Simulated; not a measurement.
# Real and imaginary parts of ε for GaAs

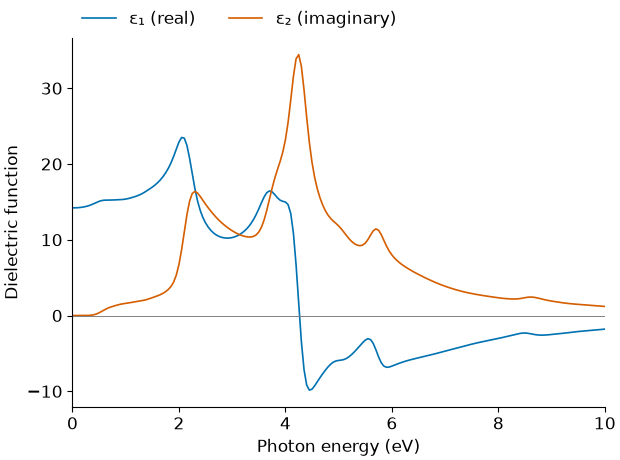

GaAs in the cubic space group F4̄3m, a = 5.654 Å. The run used PBE, for independent particles, on a mesh of 4 × 4 × 4 k-points, with Gaussian lines of 0.25 eV full width.

With the ions held still, the dielectric constant at zero frequency is 14.20; its root, 3.77, is the refractive index between the lattice vibrations and the gap. ε₂ is largest at 4.2 eV, where it reaches 34.4, with further clear peaks at 2.3 and 5.7 eV. ε₁ turns negative at 4.3 eV. The smallest vertical gap on the mesh is 0.51 eV.

Small bumps, above all near the onset, can be left over from the k-mesh. Local fields are left out. Since PBE tends to underestimate gaps, a measured spectrum probably starts at higher energy, and what the run absorbs below the true gap is an error of the functional.

Unless a measurement is named, the values are calculated.

Run time: 5.1 s on 4 threads of Arm Neoverse V1, shared host (SCF and optical response, PBE, GaAs, 2 atoms, k-mesh 7×7×7, cutoff 420 eV, dense mesh 4×4×4).
